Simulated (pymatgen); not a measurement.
# Replacing Cr by Fe in CrB₄: what the powder lines tell

CrB₄ in the orthorhombic space group Immm, with a = 2.872 Å, b = 4.748 Å and c = 5.486 Å. Kinematic patterns for neutrons of 1.909 Å, with 50 % of the Cr atoms replaced at random by Fe. Each pattern is scaled to its strongest line.

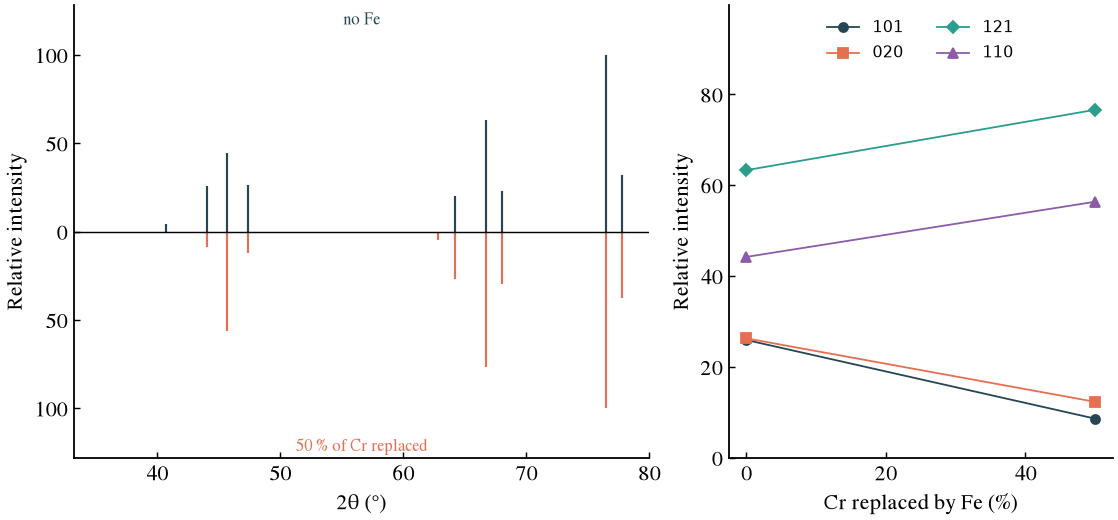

(101) at 44.07° changes most, from 26 % of the strongest line to 9 %. For neutrons Cr has a scattering length of 3.6 fm and Fe one of 9.4 fm, so the site's average goes to 6.5 fm. The cell was kept fixed, so the lines stay where they are; in a real solid solution the lattice constants would change too and shift them.

Unless a measurement is named, the values are calculated.

Run times and hardware (pymatgen, neutron powder pattern, CrB4): 2 runs, 1.5 s each, on 1 thread of Arm Neoverse V1, shared host.
